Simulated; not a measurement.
# The substitutional impurity Sb_C in SiC (F-43m) at charge 0, part 2 of 2

One charge state (0) of a substitutional impurity in SiC (F-43m), run in a cell of 54 host atoms with 1 C taken out and 1 Sb put in.

Plane-wave PAW DFT, r2SCAN; relaxation and single points of a defect supercell.

So far: Set-up; Relaxing the atoms, r2SCAN.

## (2) Relaxing the atoms, r2SCAN (continued)

Level of this step: plane-wave PAW DFT, r2SCAN; relaxation of all atoms of a defect supercell.

Step by step:

| step | energy less that of the first step (eV) | largest force component (eV/Å) |
| --- | --- | --- |
| 1 | 0.0000 | 17.5784 |
| 2 | -11.8641 | 7.2427 |
| 3 | -17.0334 | 1.2960 |
| 4 | -17.0596 | 1.3564 |
| 5 | -17.3128 | 0.1622 |
| 6 | -17.2887 | 0.2610 |
| 7 | -17.3172 | 0.0250 |
| 8 | -17.3174 | 0.0089 |

Relaxation step 6 was tried and not accepted.

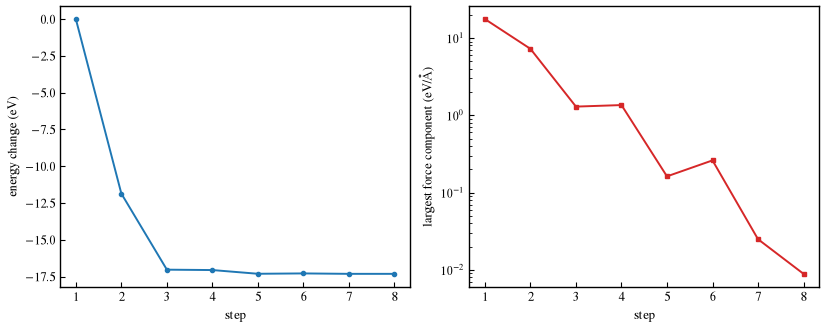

Energy and largest force along the relaxation.

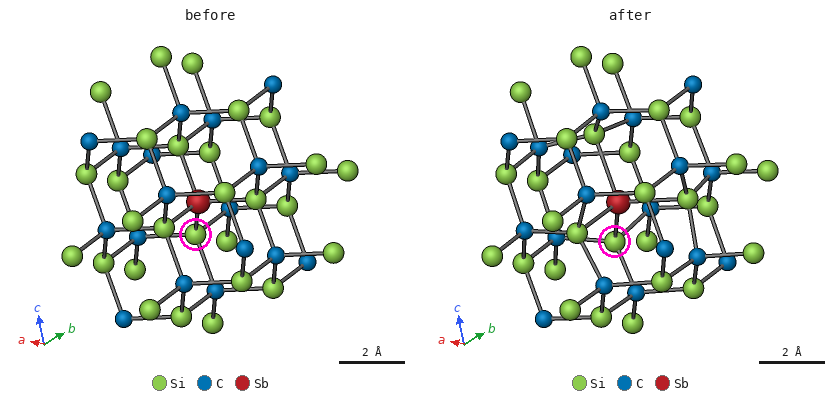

Before and after: the atoms that start within 5 Å of the centre. Si27, which moves most, is ringed if it is among them.

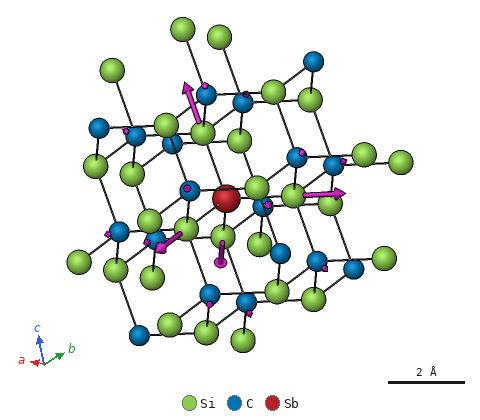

Displacements in the relaxation from the typed sites near the centre, exaggerated, the mean shift taken out; the longest in the cell stands for 0.42 Å.

The atoms that moved most (Å, from the sites as typed, ahead of the random displacement, the mean shift of all atoms taken out):

```
atom      dx      dy      dz  length
Si27  -0.241  -0.240  -0.241   0.417
Si29   0.226   0.226  -0.224   0.390
Si45  -0.223   0.226   0.225   0.389
Si33   0.225  -0.223   0.225   0.389
 C26  -0.045  -0.045   0.016   0.066
 C10   0.016  -0.045  -0.045   0.066
 C22  -0.045   0.016  -0.045   0.066
 C30   0.044   0.044   0.011   0.063
```

The largest force component ends at 0.0089 eV/Å, within the tolerance of 0.02 eV/Å. The energy fell by 17.32 eV, counted from the randomly displaced start.

Neighbours of Sb28 at the end:

| atom | distance (Å) |
| --- | --- |
| Si29 | 2.281 |
| Si45 | 2.282 |
| Si33 | 2.282 |
| Si27 | 2.286 |
| C22 | 3.131 |
| C10 | 3.131 |
| C26 | 3.131 |
| C24 | 3.141 |
| C40 | 3.142 |
| C12 | 3.142 |
| C16 | 3.142 |
| C44 | 3.142 |
| C32 | 3.142 |
| C30 | 3.156 |
| C46 | 3.157 |
| C34 | 3.157 |

## (3) Levels and charges at this geometry

This run also reports how far each state near the gap is spread, and the spin density at the nuclei.

q0_M1.point/input.yaml

```yaml
crystal:
  checkpoint: "../q0_M1.relax.run"
  host: checkpoint
basis:
  ecutwfc: 500
  xc_grid: 2
hamiltonian:
  xc: r2scan
kpoints:
  mp_grid: { grid: [2, 2, 2], shift: [0.5, 0.5, 0.5] }
magnetization:
  spin_polarized: true
  initial_magnetization: 1
  spin_locking: { lock_magnetization: hard }
scf:
  occupations: { method: fixed }
  max_iter: 80
output:
  forces: true
  eigenvalues: true
  charged_corrections:
    epsilon: 7.01
    static_epsilon: 10.34
    defect_position: [0.416667, 0.416667, 0.416667]
  eigenstates: { localisation: true }
  populations: true
  efg: {}
  band_densities: [{ bands: [v1, v1] }, { bands: [c1, c1] }]
  write_density: true
  write_potential: true
  volumetric_format: npy
checkpoint:
  read: "../q0_M1.relax.run"
  write: "../q0_M1.point.run"
  compress: false
  write_wavefunctions: false
  write_every: 100000
```

On the command line:

```bash
dft run input.yaml --threads 4 --pin off --max-ram 7536MiB --backend cpu --events-out ev --progress --plain --runs-dir out
```

Numbers of over 12 decimals in the logs are rounded to 6 here.

Log:

```text
[...]
crystal.checkpoint: the structure is that of <dir>, a `relax` run, at its step 8: its result, under r2scan at a charge of 0 e; 54 atoms read, 0 with a starting moment; crystal.structure_sha256 for this input is
Sb: output.efg is read without spin–orbit coupling, which moves field gradients at and beside such atoms by some per cent and up to a factor of two; PAW files take it under magnetization.noncollinear and magnetization.spin_orbit
[...]
Crystal: 54 atoms, lattice volume = 558.130 Å³
Basis set: ecut = 500 eV, 14163 PW (Γ), exchange–correlation on 144×144×144 points (8 copies of the dense FFT grid, shifted against one another)
Bands: 168, of which v1, the nominal top of the filled ones, is band 114 counted from 1 (113 counted from 0)
Symmetry: 1 space group operations
[...]
k-points: 4 of 8 (time reversal used)
[...]
Stability of the state it starts from, as read at its close in the collinear treatment: not read, because the mixer in use, unlike msr1, does not test its closes by its own steps (another_mixer); its run was given moments
Starting moments: Σ|m| = 1 μB on 54 of 54 sites; this step starts from the density that it was given
[...]
SCF iter   1: F=—  HF=-30304.857820 eV  |F-HF|=—  |Δ(HF+E_count)|=         —  Δρ=4.48e-7 (↑4.38e-7 ↓4.48e-7)  dr2=3.67e-9  dr2_τ=1.43e-11  dr2_m=7.92e-12  M=1.000 μB ∫|m|=1.063 μB  β_m=1.20  ethr=5.14e-12  ⟨swp⟩=3.2  Hψ=3168  notcnv=0
[...]
SCF iter   2: F=-30304.857820 eV  HF=-30304.857820 eV  |F-HF|=9.79e-10  |Δ(HF+E_count)|=  7.57e-10  Δρ=3.37e-7 (↑3.37e-7 ↓3.37e-7)  dr2=2.10e-9  dr2_τ=8.32e-12  dr2_m=8.77e-13  M=1.000 μB ∫|m|=1.063 μB  ethr=1.62e-12  ⟨swp⟩=6.0  Hψ=5427  notcnv=0
SCF 1 converged in 2 iterations: F = -30304.857820 eV  dr2 = 2.10e-9
[...]
this state was not tested for a lower state beside it, because the mixer in use, unlike msr1, does not test its closes by its own steps (another_mixer; see scf.mixing.algorithm and scf.lower_state_search)
SCF converged after 2 iterations
Magnetization: 1.0000 μB (114.0000 up, 113.0000 down)
Absolute magnetization: 1.0649 μB (∫|ρ↑−ρ↓|, with the PAW one-centre terms)
[...]
Per-site moments (μB) at R_I (Å): [(0.00348072, 0.778012), (0.0052813, 0.778709), (0.00409336, 0.758672), [... 51 left out ...]
Free energy (F): -30304.857820 eV
[...]
Internal energy: -30304.857820 eV  (E = F + TS)
E sigma→0 (E₀):  -30304.857820 eV
Fermi energy:    12.009850 (↑ 12.072939, ↓ 10.470883) eV
[...]
--- Forces (eV/Å), atoms counted from 1 ---
  atom   1  Si    -0.00092082     0.00107627    -0.00086800
  atom   2  C     -0.00009271    -0.00145707     0.00026932
  [... 7 atoms left out ...]
  atom  10  C     -0.00156294     0.00012565     0.00012881
  [... 1 atom left out ...]
  atom  12  C     -0.00009782    -0.00244525    -0.00112347
  [... 3 atoms left out ...]
  atom  16  C      0.00003650    -0.00155375     0.00017331
  [... 10 atoms left out ...]
  atom  27  Si     0.00535303     0.00084007     0.00587901
  atom  28  Sb    -0.00373183    -0.00886761     0.00112636
  atom  29  Si     0.00361271     0.00090502     0.00096142
  [... 2 atoms left out ...]
  atom  32  C     -0.00170759    -0.00056763    -0.00037318
  atom  33  Si     0.00176572    -0.00085642     0.00275575
  atom  34  C     -0.00185756    -0.00151360    -0.00166583
  [... 10 atoms left out ...]
  atom  45  Si    -0.00013482    -0.00077135     0.00459476
  [... 9 atoms left out ...]
  max |Σ_I F_I| component: 2.22e-3 eV/Å
--- PAW observables at the nuclei: V_zz in 10²¹ V/m², potentials from the cell's mean, atoms counted from 1 ---
  [... 18 lines on atoms farther from the defect left out ...]
  atom  10  C  V_zz =    -1.051995   η = 0.8436   by run symmetry: allowed
            electrostatic potential = -419.310109 V   contact ρ = 864.753943 e/Å³   contact ρ_s (e/Å³): all electrons +0.169559, valence +0.158834
  [... 2 lines on atoms farther from the defect left out ...]
  atom  12  C  V_zz =    -1.130032   η = 0.7125   by run symmetry: allowed
[...]
atom  16  C  V_zz =    -1.127873   η = 0.7131   by run symmetry: allowed
[...]
atom  27  Si V_zz =    +1.454066   η = 0.0030   by run symmetry: allowed
[...]
atom  28  Sb V_zz =    +0.326589   η = 0.0718   by run symmetry: allowed
[...]
atom  29  Si V_zz =    +1.359771   η = 0.0053   by run symmetry: allowed
[...]
atom  32  C  V_zz =    -1.127996   η = 0.7129   by run symmetry: allowed
[...]
atom  33  Si V_zz =    +1.358691   η = 0.0058   by run symmetry: allowed
[...]
atom  34  C  V_zz =    -1.027283   η = 0.8300   by run symmetry: allowed
[...]
atom  45  Si V_zz =    +1.360043   η = 0.0048   by run symmetry: allowed
[...]
--- Band table (eV; the first three rows and the last of 8) ---
[...]
[... further k-points left out ...]
--- Löwdin populations: 54 sites ---
  site symbol       q [e]    m [muB]
     0     Si      2.9033     0.0184
     1      C      5.0282     0.0114
  [... 7 atoms left out ...]
     9      C      5.0323     0.0096
  [... 1 atom left out ...]
    11      C      5.0311     0.0033
  [... 3 atoms left out ...]
    15      C      5.0310     0.0033
  [... 10 atoms left out ...]
    26     Si      3.1581     0.0603
    27     Sb     14.6394     0.0179
    28     Si      3.1539     0.0389
  [... 2 atoms left out ...]
    31      C      5.0309     0.0033
    32     Si      3.1540     0.0387
    33      C      5.0321     0.0085
  [... 10 atoms left out ...]
    44     Si      3.1539     0.0388
  [... 9 atoms left out ...]
  spilling = 0.010726 (of n_electrons = 227.000000)
--- Band densities, each state counted as filled ---
  window                                       electrons  max residual (eV)  cut levels
  bands: [v1, v1]                    1.000000 + 1.000000             9.0e-6           0
  bands: [c1, c1]                    1.000000 + 1.000000             1.1e-5           1
```

Wall time 60 s (4 threads of Arm Neoverse V1, shared host); peak memory 2.8 GiB.

From eigenstates.tsv, first k-point; energies on the run's zero. The participation number counts the atoms that a state is spread over, of 54; bands count from 0.

| spin | band | energy (eV) | occupation | participation | largest share on | share |
| --- | --- | --- | --- | --- | --- | --- |
| down | 107 | 9.070 | 1.00 | 36.7 | C2 | 0.05 |
| down | 108 | 9.486 | 1.00 | 30.4 | C6 | 0.05 |
| down | 109 | 9.486 | 1.00 | 30.4 | C38 | 0.05 |
| down | 110 | 9.921 | 1.00 | 11.3 | Sb28 | 0.21 |
| down | 111 | 10.471 | 1.00 | 11.7 | Sb28 | 0.19 |
| down | 112 | 10.471 | 1.00 | 11.7 | Sb28 | 0.19 |
| down | 113 | 12.350 | 0.00 | 42.3 | Si27 | 0.07 |
| down | 114 | 12.592 | 0.00 | 44.8 | Si29 | 0.05 |
| down | 115 | 12.593 | 0.00 | 44.8 | Si33 | 0.05 |
| down | 116 | 13.323 | 0.00 | 46.4 | Si27 | 0.04 |
| down | 117 | 13.424 | 0.00 | 46.4 | Si29 | 0.04 |
| up | 108 | 9.475 | 1.00 | 30.4 | C6 | 0.05 |
| up | 109 | 9.475 | 1.00 | 30.4 | C36 | 0.05 |
| up | 110 | 9.893 | 1.00 | 11.6 | Sb28 | 0.20 |
| up | 111 | 10.457 | 1.00 | 11.9 | Sb28 | 0.19 |
| up | 112 | 10.457 | 1.00 | 11.9 | Sb28 | 0.19 |
| up | 113 | 12.073 | 1.00 | 37.7 | Si27 | 0.08 |
| up | 114 | 12.458 | 0.00 | 42.8 | Si29 | 0.05 |
| up | 115 | 12.459 | 0.00 | 42.9 | Si33 | 0.05 |
| up | 116 | 13.147 | 0.00 | 42.8 | Si27 | 0.06 |
| up | 117 | 13.339 | 0.00 | 45.8 | Si29 | 0.04 |
| up | 118 | 13.339 | 0.00 | 45.8 | Si33 | 0.04 |

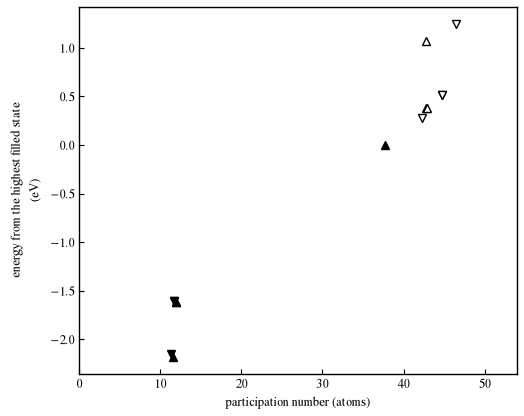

States next to the filling edge at the first k-point: energy against spread. Filled marks are occupied, open marks empty; triangles up and down are the spins.

Valence electrons by atom (Löwdin), nearest atoms first, with the excess over far atoms of the same element, which can also hold differences between inequivalent host sites (the log counts sites from 0):

```
atom  distance from the centre (Å)  electrons  excess
Sb28                          0.02     14.639       -
Si33                          2.27      3.154   0.255
Si29                          2.28      3.154   0.255
Si45                          2.28      3.154   0.255
Si27                          2.30      3.158   0.260
 C16                          3.14      5.031   0.007
 C32                          3.14      5.031   0.007
 C34                          3.14      5.032   0.008
```

The atoms' spheres hold 0.19 of the 1 μB, none over 0.02 μB.

Contact couplings A = (2/3) μ0 ge μB gN μN ρs / (2S h), for each element's most abundant magnetic isotope:

```csv
atom,isotope,distance from the centre (Å),contact spin density (e/Å³),A (MHz)
Sb28,121Sb,0.02,3.43,547.7
Si27,29Si,2.30,0.242,-31.8
C26,13C,3.14,0.170,28.3
C10,13C,3.14,0.170,28.2
C22,13C,3.15,0.169,28.2
C2,13C,5.33,0.162,27.0
C30,13C,3.14,0.161,26.9
C46,13C,3.14,0.161,26.9
C34,13C,3.14,0.161,26.8
C6,13C,4.36,0.148,24.7
```

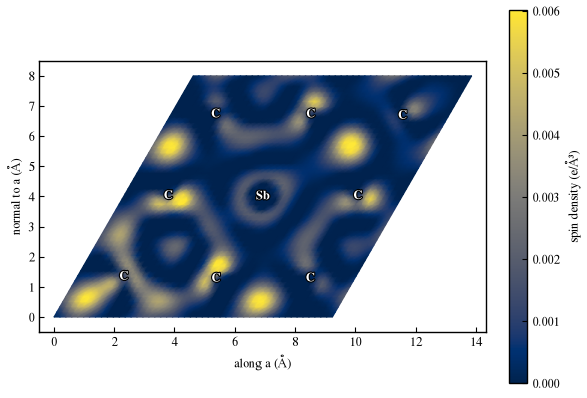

Spin density in the ac plane at fractional y = 0.417, through the centre, with atoms of C and Sb within 0.45 Å of it.

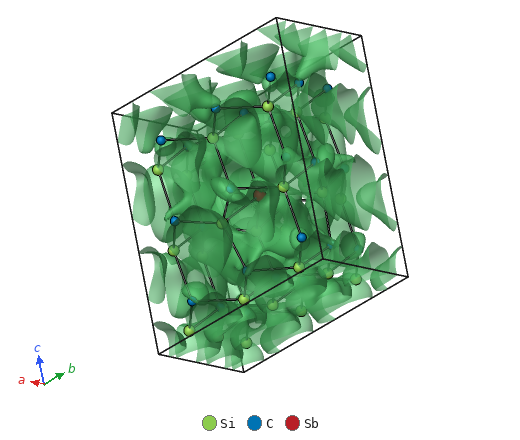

Surface of spin density = 0.0022 e/Å³, which holds about 70 % of the integral of its size.

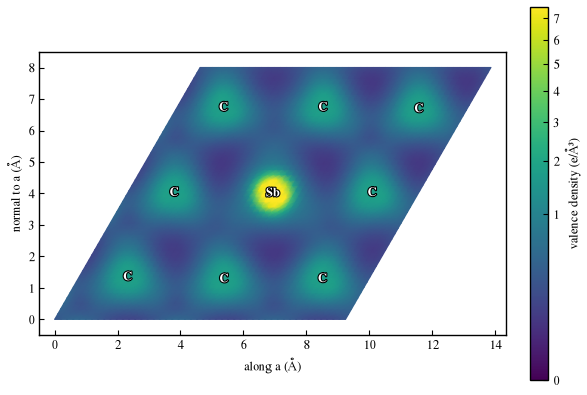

Valence density in the ac plane at fractional y = 0.417, through the centre, with atoms of C and Sb within 0.45 Å of it. It is the smooth field of the valence electrons, not physical close to the nuclei. The colour scale is stretched toward low values.

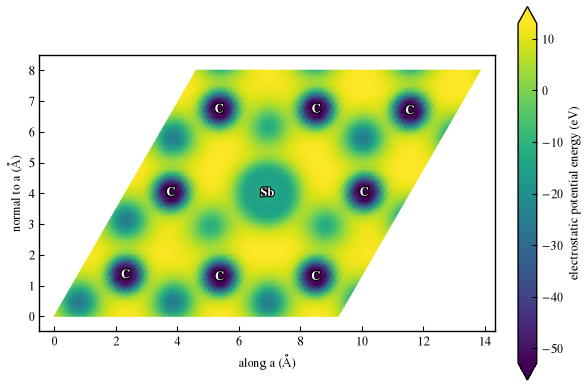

Electrostatic potential energy in the ac plane at fractional y = 0.417, through the centre, with atoms of C and Sb within 0.45 Å of it. With pseudopotentials it is smooth inside the atoms' cores, unlike the true potential.

From the caveats of place-levels on the r2SCAN run of this state at a 2×2×2 shifted mesh, each cut to its opening words:

- charge 0 (1 μB): a band-filling correction moves a carrier to the host's band edge, which changes its energy by -0.029 eV
- charge 0 (1 μB): its alignment with the host at atomic sites is doubtful: the mean over the far sites moves by +0.0998 eV from their farther parts to their nearer, more than [...]
- charge 0 (1 μB): flagged: stability check not made

## (4) What came out

| Item | Value |
| --- | --- |
| charge | 0 |
| total moment | 1.00 μB, locked in the input |
| energy gained in the first finished relaxation of this state as set up | 17.32 eV, from the randomly displaced start |
| largest displacement from the ideal sites | 0.42 Å |
| neighbours of Sb28 | Si 2.28, Si 2.28, Si 2.28, Si 2.29, C 3.13, C 3.13, C 3.13, C 3.14, C 3.14, C 3.14, C 3.14, C 3.14, C 3.14, C 3.16 Å |
| move of Sb28 off its site | 0.02 Å |
| states at the filling edge | highest filled above lowest empty |

In words: At charge 0 the cell relaxes by 17.32 eV from its start (a figure that depends in part on that start) in its first finished relaxation; after the last one (r2SCAN) atoms stand up to 0.42 Å from the ideal sites. place-levels (r2SCAN) holds charge 0 at 1 μB, and puts (+1/0) at 1.81 eV (with band filling) (no change of the lowest state) and (0/−1) at 1.78 eV (with band filling) (no change of the lowest state) above the valence top, with a gap of 1.71 eV. The energy fell by 17.317 eV from the randomly displaced start; against the sites as typed, Si27 ends farthest off, by 0.42 Å, once the mean shift is taken out. Under r2SCAN at a 2×2×2 shifted mesh, the highest filled level lies above the lowest empty one, over k-points or spin channels, which fixed occupations don't describe. Under r2SCAN at a 2×2×2 shifted mesh, the place-levels run that reads this state adds a band-filling term of -0.03 eV, which it does where it finds carriers beyond a band edge of the host. Under r2SCAN the spin or a carrier reads as spread out; as far as it is, those hyperfine couplings shrink as the cell grows and aren't those of a centre alone. Keep in mind: r2SCAN makes the gap too small and tends to spread out bound carriers; spin–orbit coupling, which can matter with heavy atoms, is left out.

[Logs are printed without paths, hosts, clocks, repeated set-up lines and the standing remarks that a program may print on its own settings, such as how far it seeks lower states.]

[Hosts, paths, dates, database ids (printed as entryN), source tags and the programs' standing remarks are cut or masked in the printed files.]

[A defect's name tells the site on which it was built; relaxed atoms can leave that site.]

[For some hosts the program warned that the k-mesh of the response run may be too coarse for force constants and the static dielectric constant; such warnings are not shown here.]
